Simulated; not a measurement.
## Run report: GeH3OF3, single-point calculation

GeH3OF3, computed with RKS PBE0-D4/def2-TZVPP.

The geometry is the product side of a reaction. The reaction was set up to form Ge1–O7 and H2–H6 and to break Ge1–H2 and H6–O7 (atoms counted from 1 in the order of the input); sticks are drawn by distance alone. The geometry comes from this level: PBE0-D4/def2-TZVP.

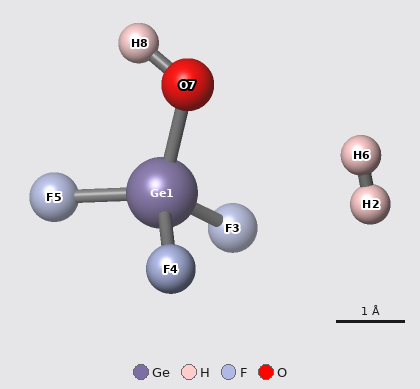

*The structure as given in the input (ball-and-stick view, seen at a tilt; atoms are numbered from 1 in the order of the input). Sticks mark near contacts.*

Bond lengths as drawn: F–Ge 1.70 to 1.71 Å, Ge–O 1.73 Å, H–H 0.75 Å and H–O 0.96 Å.

**Input**
```yaml
crystal:
  periodic: [false, false, false]
  atoms:
    - {symbol: Ge, position_ang: [-0.199729, 0.815308, -0.062922]}
    - {symbol: H, position_ang: [-0.751066, -2.404422, -0.364527]}
    - {symbol: F, position_ang: [-0.511719, 0.412978, -1.682928]}
    - {symbol: F, position_ang: [-1.565811, 0.347952, 0.830632]}
    - {symbol: F, position_ang: [-0.055735, 2.512539, 0.039686]}
    - {symbol: H, position_ang: [-0.058005, -2.417911, -0.086164]}
    - {symbol: O, position_ang: [1.237179, 0.050441, 0.522263]}
    - {symbol: H, position_ang: [1.904888, 0.683215, 0.803862]}
basis:
  gaussian: {orbitals: def2-TZVPP}
hamiltonian: {xc: pbe0, dispersion: d4}
output: {orbitals: {seedname: orbitals}}
```

Command:
```bash
dft run in.yaml --threads 8 --pin off --events-out ev --progress --plain --max-ram 19148MiB
```

**Log**
```
Functional definition: PBE0
  name "PBE0"
  cite "Adamo & Barone, J. Chem. Phys. 110, 6158 (1999) doi:10.1063/1.478522"
  cite "Perdew, Burke & Ernzerhof, Phys. Rev. Lett. 77, 3865 (1996) doi:10.1103/PhysRevLett.77.3865"
  parent pbe
  parameter a = 0.25
  parameter kappa = 0.804
  parameter beta = 0.06672455060314922
  exchange = (1 - a)*pbe_x(kappa = kappa, mu = beta*pi^2/3) + a*exact_x
  correlation = pbe_c(beta = beta)
1197 factors; their error is unknown
mean field evaluation 1: about -66747.5664 eV, gradient 7.4e1 eV
mean field evaluation 2: about -66735.7655 eV, gradient 1.2e2 eV
mean field evaluation 4: about -66755.2311 eV, gradient 5.0e0 eV
mean field evaluation 8: about -66755.2683 eV, gradient 2.3e-2 eV
mean field -66755.57050685 eV, -2453.2219675760 hartree, gradient 7.6e-5 eV, S^2 0.000000; 0 other end points of the search recorded, 0 dependent functions left out
reference -66755.57052979 eV, -2453.2219684189 hartree; 35, 35 occupied and 179, 179 virtual orbitals, 1197 factors
Total energy: -66755.68082340 eV, -2453.2260216342 hartree
```

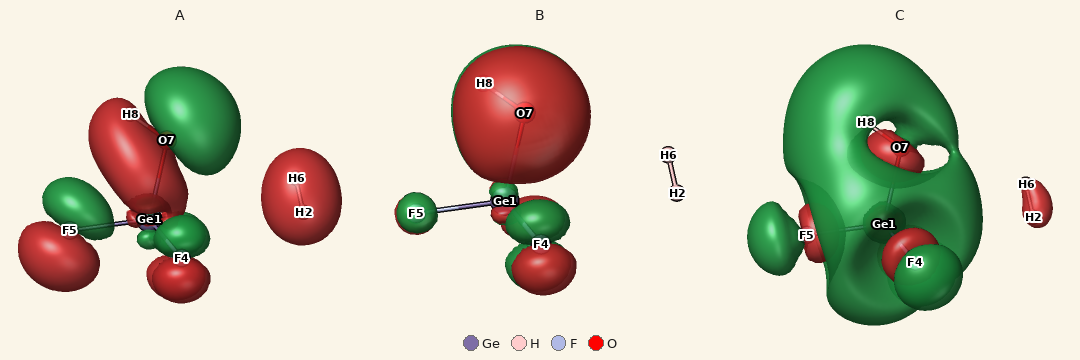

*Three frontier orbitals at ±0.06 Å⁻³ᐟ² (green and red are the two phases).*

A is the HOMO−1 (−11.45 eV). B is the HOMO (−10.67 eV). C is the LUMO (−1.20 eV). Its weight (Hirshfeld) is mainly on Ge1 (40 %), O7 (15 %), H8 (10 %), F3 (10 %) and F4 (10 %). The HOMO–LUMO gap is 9.47 eV between the orbital energies.

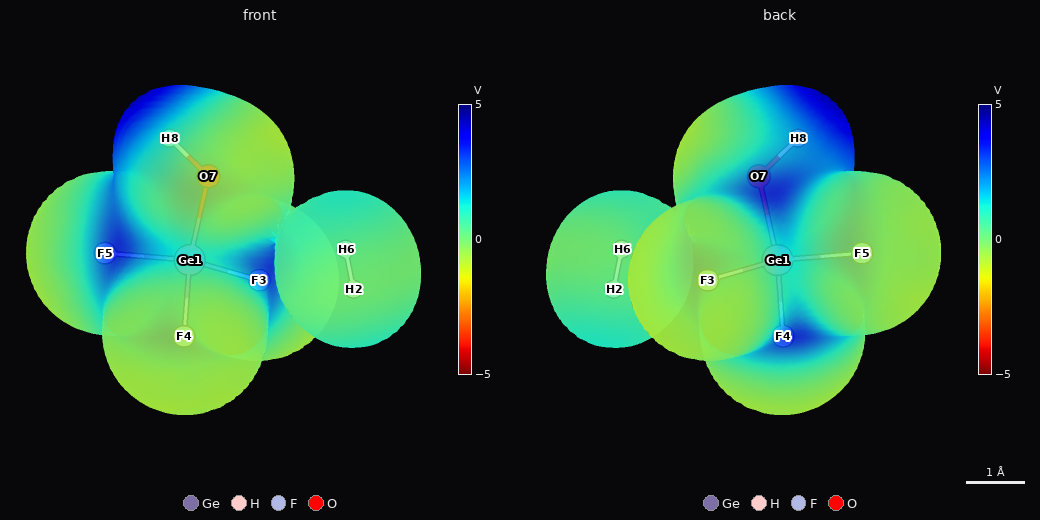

*The electrostatic potential painted on the density surface at 0.004 e/bohr³, seen at a tilt and from behind; the colour scale runs from red (negative) to blue (positive).*

A positive charge is drawn to the negative regions and a negative charge to the positive ones.

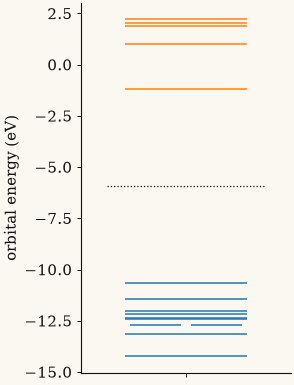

*Orbital energies near the frontier; the dotted line parts filled from empty levels, and levels within 0.02 eV of each other stand side by side.*

Highest filled −10.67 eV, lowest empty −1.20 eV, 9.47 eV apart.

**Key numbers**

- outcome: converged
- total energy: −66755.6808 eV
- mean-field energy: −66755.5705 eV
- dispersion energy: −0.1103 eV
- SCF solution under orbital rotations: stable
- HOMO: −10.67 eV
- LUMO: −1.20 eV
- hardware: 8 threads of Arm Neoverse V1, 23 GiB of memory available, shared host
- wall time: 1.3 s (CPU time 8.6 s)
- peak memory: 0.52 GiB
